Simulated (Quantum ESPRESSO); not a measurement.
# CaS (Oldhamite): band edges, effective masses and transport, part 3 of 4

How do electrons and holes move in CaS (Oldhamite)? Find the band edges, their curvature and the transport coefficients against doping.

Quantum ESPRESSO 7.5; DFT LDA, scalar-relativistic, plane waves, PseudoDojo norm-conserving pseudopotentials.

So far, gap on the ground-state mesh (eV): step 2 (a first look on a coarse mesh) 2.14; step 3 (ground state) 2.14.

The database entry behind the starting cell differs from later determinations by our own check (0.1 to 0.3 % short, probably kX units), so it need not match the best structure at ambient conditions.

### 4. Bands over the whole zone

A mesh of 20×20×20 points at fixed density shows where the extrema lie and feeds the interpolation.

nscf.in

```
&CONTROL
  verbosity = 'high'
  calculation = 'nscf'
  prefix      = 'x'
  outdir      = './tmp'
  pseudo_dir  = './pseudo'
/
&SYSTEM
  nbnd = 16
  ibrav       = 0
  nat         = 2
  ntyp        = 2
  ecutwfc     = 72.0
  occupations = 'fixed'
/
&ELECTRONS
  diago_full_acc = .true.
  diago_thr_init = 1.0d-9
  conv_thr         = 1.0d-12
  mixing_beta      = 0.7
  electron_maxstep = 100
/
ATOMIC_SPECIES
 Ca     40.0780  Ca.upf
 S      32.0600  S.upf
CELL_PARAMETERS angstrom
     0.000000000    2.843000000    2.843000000
     2.843000000    0.000000000    2.843000000
     2.843000000    2.843000000    0.000000000
ATOMIC_POSITIONS crystal
 Ca     0.000000000   0.000000000   0.000000000
 S      0.500000000   0.500000000   0.500000000
K_POINTS automatic
 20 20 20 0 0 0
```

Run with:

```
> OMP_NUM_THREADS=1 mpirun -n 4 pw.x -nk 4 -in nscf.in > nscf.out
```

Log:

```text
[banner, memory and clock lines left out]
Program PWSCF v.7.5

     Atomic positions and unit cell read from directory:
     ./tmp/x.save/

     Message from routine setup:
     using ibrav=0 with symmetry is DISCOURAGED, use correct ibrav instead

     G-vector sticks info

     bravais-lattice index     =            0
     lattice parameter (alat)  =       7.5979  a.u.
     unit-cell volume          =     310.1396 (a.u.)^3
     number of atoms/cell      =            2
     number of atomic types    =            2
     number of electrons       =        16.00
     number of Kohn-Sham states=           16
     kinetic-energy cutoff     =      72.0000  Ry
     charge density cutoff     =     288.0000  Ry
     Exchange-correlation= SLA  PW   NOGX NOGC
                           (   1   4   0   0   0   0   0)

     celldm(1)=   7.597850  celldm(2)=   0.000000  celldm(3)=   0.000000
     celldm(4)=   0.000000  celldm(5)=   0.000000  celldm(6)=   0.000000

     crystal axes: (cart. coord. in units of alat)
               a(1) = (   0.000000   0.707107   0.707107 )
               a(2) = (   0.707107   0.000000   0.707107 )
               a(3) = (   0.707107   0.707107   0.000000 )

     reciprocal axes: (cart. coord. in units 2 pi/alat)
               b(1) = ( -0.707107  0.707107  0.707107 )
               b(2) = (  0.707107 -0.707107  0.707107 )
               b(3) = (  0.707107  0.707107 -0.707107 )

     PseudoPot. # 1 for Ca read from file:
     ./pseudo/Ca.upf
     Pseudo is Norm-conserving + core correction, Zval = 10.0
     Using radial grid of 1724 points,  6 beta functions with:
                l(1) =   0
                l(2) =   0
                l(3) =   1
                l(4) =   1
                l(5) =   2
                l(6) =   2

     PseudoPot. # 2 for S  read from file:
     ./pseudo/S.upf
     Pseudo is Norm-conserving + core correction, Zval =  6.0
     Using radial grid of 1132 points,  6 beta functions with:
                l(1) =   0
                l(2) =   0
                l(3) =   1
                l(4) =   1
                l(5) =   2
                l(6) =   2

     atomic species   valence    mass     pseudopotential
     Ca               10.00    40.07800     Ca( 1.00)
     S                 6.00    32.06000     S ( 1.00)

     48 Sym. Ops., with inversion, found

   Cartesian axes

     site n.     atom                  positions (alat units)
         1        Ca     tau(   1) = (   0.0000000   0.0000000   0.0000000  )
         2        S      tau(   2) = (   0.7071068   0.7071068   0.7071068  )

   Crystallographic axes

     site n.     atom                  positions (cryst. coord.)
         1        Ca     tau(   1) = (  0.0000000  0.0000000  0.0000000  )
         2        S      tau(   2) = (  0.5000000  0.5000000  0.5000000  )

     number of k points=   256
                       cart. coord. in units 2pi/alat
        k(    1) = (   0.0000000   0.0000000   0.0000000), wk =   0.0002500
        k(    2) = (   0.0353553   0.0353553  -0.0353553), wk =   0.0020000
        k(    3) = (   0.0707107   0.0707107  -0.0707107), wk =   0.0020000
        k(    4) = (   0.1060660   0.1060660  -0.1060660), wk =   0.0020000
        k(    5) = (   0.1414214   0.1414214  -0.1414214), wk =   0.0020000
        k(    6) = (   0.1767767   0.1767767  -0.1767767), wk =   0.0020000
        [...]

                       cryst. coord.
        k(    1) = (   0.0000000   0.0000000   0.0000000), wk =   0.0002500
        k(    2) = (  -0.0000000  -0.0000000   0.0500000), wk =   0.0020000
        k(    3) = (  -0.0000000  -0.0000000   0.1000000), wk =   0.0020000
        k(    4) = (   0.0000000   0.0000000   0.1500000), wk =   0.0020000
        k(    5) = (  -0.0000000  -0.0000000   0.2000000), wk =   0.0020000
        k(    6) = (   0.0000000   0.0000000   0.2500000), wk =   0.0020000
        [...]

     Dense  grid:    25605 G-vectors     FFT dimensions: (  45,  45,  45)

     Dynamical RAM for                 wfc:       0.78 MB

     Dynamical RAM for     wfc (w. buffer):       0.78 MB

     Dynamical RAM for           str. fact:       0.78 MB

     Dynamical RAM for           local pot:       0.00 MB

     Dynamical RAM for          nlocal pot:       1.76 MB

     Dynamical RAM for                qrad:       2.73 MB

     Dynamical RAM for          rho,v,vnew:       3.26 MB

     Dynamical RAM for           G-vectors:       1.66 MB

     Dynamical RAM for          h,s,v(r/c):       0.05 MB

     Dynamical RAM for          <psi|beta>:       0.01 MB

     Dynamical RAM for                 psi:       1.56 MB

     Dynamical RAM for                hpsi:       1.56 MB

     Dynamical RAM for      wfcinit/wfcrot:       1.57 MB

     The potential is recalculated from file :
     ./tmp/x.save/charge-density

     Starting wfcs are    9 randomized atomic wfcs +    7 random wfcs

     Band Structure Calculation
     Davidson diagonalization with overlap

     Computing kpt #:     1  of    64 on this pool

     Computing kpt #:     2  of    64 on this pool

     Computing kpt #:     3  of    64 on this pool

     Computing kpt #:     4  of    64 on this pool

     Computing kpt #:     5  of    64 on this pool

     Computing kpt #:     6  of    64 on this pool

     Computing kpt #:     7  of    64 on this pool

     Computing kpt #:     8  of    64 on this pool

     Computing kpt #:     9  of    64 on this pool

     Computing kpt #:    10  of    64 on this pool

     Computing kpt #:    11  of    64 on this pool

     Computing kpt #:    12  of    64 on this pool

     Computing kpt #:    13  of    64 on this pool
     c_bands:  1 eigenvalues not converged

     Computing kpt #:    14  of    64 on this pool

     Computing kpt #:    15  of    64 on this pool

     Computing kpt #:    16  of    64 on this pool

[...]
Computing kpt #:    57  of    64 on this pool

     Computing kpt #:    58  of    64 on this pool

     Computing kpt #:    59  of    64 on this pool

     Computing kpt #:    60  of    64 on this pool

     Computing kpt #:    61  of    64 on this pool

     Computing kpt #:    62  of    64 on this pool

     Computing kpt #:    63  of    64 on this pool

     Computing kpt #:    64  of    64 on this pool

     ethr =  1.00E-09,  avg # of iterations = 45.5

     End of band structure calculation

          k = 0.0000 0.0000 0.0000 (  3143 PWs)   bands (ev):

   -32.9683 -14.1847 -14.1847 -14.1847  -5.4590   5.8594   5.8594   5.8594
     9.7622   9.8247   9.8247   9.8247  10.4632  10.4632  16.5038  18.8863

          k = 0.0354 0.0354-0.0354 (  3191 PWs)   bands (ev):

   -32.9680 -14.1893 -14.1851 -14.1851  -5.4406   5.7270   5.8172   5.8172
     9.8079   9.8646   9.8646   9.9262  10.5324  10.5324  16.5583  18.7963

          k = 0.0707 0.0707-0.0707 (  3191 PWs)   bands (ev):

   -32.9671 -14.2025 -14.1861 -14.1861  -5.3866   5.3843   5.7012   5.7012
     9.8082   9.9773   9.9773  10.3165  10.7348  10.7348  16.6642  18.6215

          k = 0.1061 0.1061-0.1061 (  3206 PWs)   bands (ev):

   -32.9658 -14.2229 -14.1877 -14.1877  -5.3011   4.9309   5.5362   5.5362
     9.8186  10.1501  10.1501  10.8467  11.0522  11.0522  16.6469  18.2786

     [... levels at further points cut ...]
          k =-0.7071 0.3536 0.0000 (  3188 PWs)   bands (ev):

   -32.9518 -14.2770 -14.2770 -14.2479  -4.6952   4.0280   4.0280   4.2583
    10.5086  10.5086  11.6826  12.1530  12.5005  15.0249  15.7405  15.9740

     highest occupied, lowest unoccupied level (ev):     5.8594    8.0013

     XML data file, pseudopotentials, collected wavefunctions
```

Wall time 29 s (4 MPI ranks of Intel Xeon 6975P-C (Granite Rapids), shared host); peak memory 0.08 GiB.

Numbers from this step:

* gap on the band mesh: 2.142 eV

### 5. Curvature at the band edges

The curvature is taken from levels at small steps around each extremum, in 13 directions and at two step lengths.

bands.in, as its differences from nscf.in of step 4:

```diff
@@ -2,3 +2,3 @@
   verbosity = 'high'
-  calculation = 'nscf'
+  calculation = 'bands'
   prefix      = 'x'
@@ -32,3 +32,12 @@
  S      0.500000000   0.500000000   0.500000000
-K_POINTS automatic
- 20 20 20 0 0 0
+K_POINTS crystal
+ 106
+   0.000000000 -0.500000000 -0.500000000 1
+   0.000000000 -0.481900900 -0.481900900 1
+   0.018099100 -0.500000000 -0.481900900 1
+   0.018099100 -0.481900900 -0.500000000 1
+   0.012797996 -0.487202004 -0.474404007 1
+  -0.012797996 -0.487202004 -0.500000000 1
+   0.012797996 -0.474404007 -0.487202004 1
+  -0.012797996 -0.500000000 -0.487202004 1
+      [... 98 more points cut here ...]
```

Run with:

```
> OMP_NUM_THREADS=1 mpirun -n 4 pw.x -nk 4 -in bands.in > bands.out
```

Log:

```text
[banner, memory and clock lines left out]
Program PWSCF v.7.5

     Atomic positions and unit cell read from directory:
     ./tmp/x.save/

     Message from routine setup:
     using ibrav=0 with symmetry is DISCOURAGED, use correct ibrav instead

     G-vector sticks info

     bravais-lattice index     =            0
     lattice parameter (alat)  =       7.5979  a.u.
     unit-cell volume          =     310.1396 (a.u.)^3
     number of atoms/cell      =            2
     number of atomic types    =            2
     number of electrons       =        16.00
     number of Kohn-Sham states=           16
     kinetic-energy cutoff     =      72.0000  Ry
     charge density cutoff     =     288.0000  Ry
     Exchange-correlation= SLA  PW   NOGX NOGC
                           (   1   4   0   0   0   0   0)

     celldm(1)=   7.597850  celldm(2)=   0.000000  celldm(3)=   0.000000
     celldm(4)=   0.000000  celldm(5)=   0.000000  celldm(6)=   0.000000

     crystal axes: (cart. coord. in units of alat)
               a(1) = (   0.000000   0.707107   0.707107 )
               a(2) = (   0.707107   0.000000   0.707107 )
               a(3) = (   0.707107   0.707107   0.000000 )

     reciprocal axes: (cart. coord. in units 2 pi/alat)
               b(1) = ( -0.707107  0.707107  0.707107 )
               b(2) = (  0.707107 -0.707107  0.707107 )
               b(3) = (  0.707107  0.707107 -0.707107 )

     PseudoPot. # 1 for Ca read from file:
     ./pseudo/Ca.upf
     Pseudo is Norm-conserving + core correction, Zval = 10.0
     Using radial grid of 1724 points,  6 beta functions with:
                l(1) =   0
                l(2) =   0
                l(3) =   1
                l(4) =   1
                l(5) =   2
                l(6) =   2

     PseudoPot. # 2 for S  read from file:
     ./pseudo/S.upf
     Pseudo is Norm-conserving + core correction, Zval =  6.0
     Using radial grid of 1132 points,  6 beta functions with:
                l(1) =   0
                l(2) =   0
                l(3) =   1
                l(4) =   1
                l(5) =   2
                l(6) =   2

     atomic species   valence    mass     pseudopotential
     Ca               10.00    40.07800     Ca( 1.00)
     S                 6.00    32.06000     S ( 1.00)

     48 Sym. Ops., with inversion, found

   Cartesian axes

     site n.     atom                  positions (alat units)
         1        Ca     tau(   1) = (   0.0000000   0.0000000   0.0000000  )
         2        S      tau(   2) = (   0.7071068   0.7071068   0.7071068  )

   Crystallographic axes

     site n.     atom                  positions (cryst. coord.)
         1        Ca     tau(   1) = (  0.0000000  0.0000000  0.0000000  )
         2        S      tau(   2) = (  0.5000000  0.5000000  0.5000000  )

     number of k points=   106
                       cart. coord. in units 2pi/alat
        k(    1) = (  -0.7071068   0.0000000   0.0000000), wk =   0.0188679
        k(    2) = (  -0.6815108   0.0000000  -0.0000000), wk =   0.0188679
        k(    3) = (  -0.7071068   0.0255960  -0.0000000), wk =   0.0188679
        k(    4) = (  -0.7071068   0.0000000   0.0255960), wk =   0.0188679
        k(    5) = (  -0.6890077   0.0180991  -0.0000000), wk =   0.0188679
        k(    6) = (  -0.6890077  -0.0180991   0.0000000), wk =   0.0188679
        [...]

                       cryst. coord.
        k(    1) = (   0.0000000  -0.5000000  -0.5000000), wk =   0.0188679
        k(    2) = (   0.0000000  -0.4819009  -0.4819009), wk =   0.0188679
        k(    3) = (   0.0180991  -0.5000000  -0.4819009), wk =   0.0188679
        k(    4) = (   0.0180991  -0.4819009  -0.5000000), wk =   0.0188679
        k(    5) = (   0.0127980  -0.4872020  -0.4744040), wk =   0.0188679
        k(    6) = (  -0.0127980  -0.4872020  -0.5000000), wk =   0.0188679
        [...]

     Dense  grid:    25605 G-vectors     FFT dimensions: (  45,  45,  45)

     Dynamical RAM for                 wfc:       0.78 MB

     Dynamical RAM for     wfc (w. buffer):       0.78 MB

     Dynamical RAM for           str. fact:       0.78 MB

     Dynamical RAM for           local pot:       0.00 MB

     Dynamical RAM for          nlocal pot:       1.76 MB

     Dynamical RAM for                qrad:       2.73 MB

     Dynamical RAM for          rho,v,vnew:       3.26 MB

     Dynamical RAM for           G-vectors:       1.66 MB

     Dynamical RAM for          h,s,v(r/c):       0.05 MB

     Dynamical RAM for          <psi|beta>:       0.01 MB

     Dynamical RAM for                 psi:       1.56 MB

     Dynamical RAM for                hpsi:       1.56 MB

     Dynamical RAM for      wfcinit/wfcrot:       1.57 MB

     The potential is recalculated from file :
     ./tmp/x.save/charge-density

     Starting wfcs are    9 randomized atomic wfcs +    7 random wfcs

     Band Structure Calculation
     Davidson diagonalization with overlap

     Computing kpt #:     1  of    27 on this pool

     Computing kpt #:     2  of    27 on this pool

     Computing kpt #:     3  of    27 on this pool

     Computing kpt #:     4  of    27 on this pool

     Computing kpt #:     5  of    27 on this pool

     Computing kpt #:     6  of    27 on this pool

     Computing kpt #:     7  of    27 on this pool

     Computing kpt #:     8  of    27 on this pool

     Computing kpt #:     9  of    27 on this pool

     Computing kpt #:    10  of    27 on this pool

     Computing kpt #:    11  of    27 on this pool

     Computing kpt #:    12  of    27 on this pool

     Computing kpt #:    13  of    27 on this pool

     Computing kpt #:    14  of    27 on this pool

     Computing kpt #:    15  of    27 on this pool

     Computing kpt #:    16  of    27 on this pool

[...]
Computing kpt #:    20  of    27 on this pool

     Computing kpt #:    21  of    27 on this pool

     Computing kpt #:    22  of    27 on this pool

     Computing kpt #:    23  of    27 on this pool

     Computing kpt #:    24  of    27 on this pool

     Computing kpt #:    25  of    27 on this pool

     Computing kpt #:    26  of    27 on this pool

     Computing kpt #:    27  of    27 on this pool

     ethr =  1.00E-09,  avg # of iterations = 48.7

     End of band structure calculation

          k =-0.7071 0.0000 0.0000 (  3250 PWs)   bands (ev):

   -32.9519 -14.3169 -14.2371 -14.2371  -4.8173   3.5313   5.0354   5.0354
     8.0013  11.3249  11.6377  12.4919  12.4919  12.5047  16.0197  17.6553

          k =-0.6815 0.0000-0.0000 (  3242 PWs)   bands (ev):

   -32.9519 -14.3166 -14.2369 -14.2369  -4.8179   3.5292   5.0367   5.0367
     8.0056  11.3217  11.6424  12.4905  12.4905  12.5118  16.0172  17.6539

          k =-0.7071 0.0256-0.0000 (  3242 PWs)   bands (ev):

   -32.9519 -14.3166 -14.2373 -14.2372  -4.8158   3.5338   5.0237   5.0241
     8.0215  11.3361  11.6558  12.4830  12.4920  12.5023  16.0088  17.6328

          k =-0.7071 0.0000 0.0256 (  3242 PWs)   bands (ev):

   -32.9519 -14.3166 -14.2373 -14.2372  -4.8158   3.5338   5.0237   5.0241
     8.0215  11.3361  11.6558  12.4830  12.4920  12.5023  16.0088  17.6328

     [... levels at further points cut ...]
          k = 0.0111-0.0111-0.0111 (  3158 PWs)   bands (ev):

   -32.9683 -14.1852 -14.1848 -14.1848  -5.4572   5.8459   5.8551   5.8551
     9.7745   9.8273   9.8287   9.8287  10.4701  10.4701  16.5095  18.8767

     XML data file, pseudopotentials, collected wavefunctions
```

Wall time 12 s (4 MPI ranks); peak memory 0.09 GiB; 47 s of CPU time.

This step gave:

| Quantity | Value |
| --- | --- |
| gap | 2.142 eV |
| least direct gap at the extrema | 2.966 eV |

Principal masses from central differences at 0.008 and 0.03 1/Å; none where several bands meet, where no mass tensor could be fitted or where the gap at the point is too small for a parabola; 0.04 and 0.08 1/Å away from Γ, extrapolated to zero step, since the plane-wave count jumps with k. Band extrema:

```tsv
band	point	k1	k2	k3	valleys in the zone	degeneracy	E - E_VBM (eV)	direct gap there (eV)	m1 (m_e)	m2 (m_e)	m3 (m_e)	DOS mass of one valley (m_e)	conductivity mass (m_e)	non-parabolicity (1/eV)
conduction	X	0	-0.5	-0.5	3	1	2.142	2.966	0.299	0.299	1.42	0.503	0.406	-
valence	Γ	0	0	0	1	3	0	3.903	-	-	-	-	-	-
```

Cartesian directions of the cell. Directional masses, by row:

```tsv
band	point	branch from the edge	offset from the edge (eV)	m along 100 (m_e)	m along 010 (m_e)	m along 001 (m_e)	m along 110 (m_e)	m along 101 (m_e)	m along 011 (m_e)	m along 111 (m_e)
conduction	X	1	0	1.42	0.299	0.299	0.494	0.494	0.299	0.406
valence	Γ	1	0	1.15	1.15	1.15	1.14	1.14	1.14	0.811
valence	Γ	2	0	1.15	1.15	1.15	0.708	0.708	0.708	0.811
valence	Γ	3	0	0.214	0.214	0.214	0.242	0.242	0.242	0.253
```

The band alignment (eV, zero at the valence-band maximum):

```tsv
	energy (eV)
conduction X	2.14
valence Γ	0.00
valence Γ	0.00
valence Γ	0.00
```

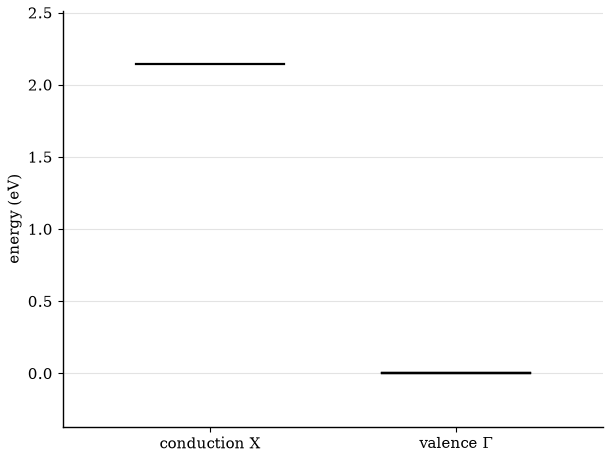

Band alignment.

The refined gap is 2.142 eV, within a few meV of the value on the ground-state mesh. The valence top is threefold here, which spin–orbit coupling would split.

[end of part 3 of 4]

[Launcher and loader lines and one remark on files are left out of these logs.]

[Logs are printed without paths, hosts, clocks, repeated set-up lines and the standing remarks that a program may print on its own settings, such as how far it seeks lower states.]

[Hosts, paths, dates, database ids (printed as entryN), source tags and the programs' standing remarks are cut or masked in the printed files.]
